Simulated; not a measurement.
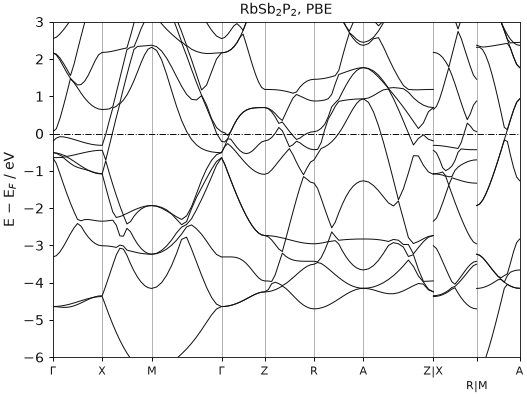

Band structure. Energies are counted from the Fermi level.

Question: What lattice type does the k path imply?

Answer: A primitive tetragonal lattice: the path Γ–X–M–Γ–Z–R–A–Z|X–R|M–A runs through the special points of its Brillouin zone.

Input of the run:

```
crystal:
  lattice:
    - [4.8963828835, 0.0, 0.0]
    - [0.0, 4.8963828835, 0.0]
    - [0.0, 0.0, 5.6060081104]
  atoms:
    - { symbol: Rb, position: [0.0, 0.0, 0.5] }
    - { symbol: Sb, position: [0.5, 0.0, 0.0] }
    - { symbol: Sb, position: [0.0, 0.5, 0.0] }
    - { symbol: P, position: [0.5, 0.5, 0.3053544621] }
    - { symbol: P, position: [0.5, 0.5, 0.6946455379] }
basis:
  ecutwfc: 420
kpoints:
  mp_grid: { grid: [8, 8, 8] }
  band_path:
    path:
      - [[0.0, 0.0, 0.0], [0.0, 0.5, 0.0], [0.5, 0.5, 0.0], [0.0, 0.0, 0.0], [0.0, 0.0, 0.5], [0.0, 0.5, 0.5], [0.5, 0.5, 0.5], [0.0, 0.0, 0.5]]
      - [[0.0, 0.5, 0.0], [0.0, 0.5, 0.5]]
      - [[0.5, 0.5, 0.0], [0.5, 0.5, 0.5]]
    npoints: 14
hamiltonian:
  xc: pbe
scf:
  occupations: { method: gaussian, width: 0.1 }
  n_extra_bands: 12
output:
  forces: true
  stress: true
  eigenvalues: true
  populations: true
  dos: { projected: true, de: 0.02, nscf_kmesh: { grid: [10, 10, 10] } }
  bader: true
  write_density: true
  write_potential: true
  elf: true
  volumetric_format: npy
```

Run as:
```bash
dft run input.yaml --threads 1 --pin off --max-ram 2048MiB --backend cpu --events-out ev --progress --plain --runs-dir out
```

Question: Does this material conduct, going by its bands?

Answer: A metal: bands cross the Fermi level along this path.

Question: Which levels at M lie nearest to the Fermi level?

Answer: At M the nearest levels lie 1.93 eV below and 2.32 eV above the Fermi level.

The structure is an invented one, so it need not be a known or stable phase.

Timing: the PBE single point behind this (5 atoms in its input) took 88 s (wall time) on one thread of Arm Neoverse V2, with a peak memory of 0.65 GiB. The host was shared with other jobs. The program was a development build.
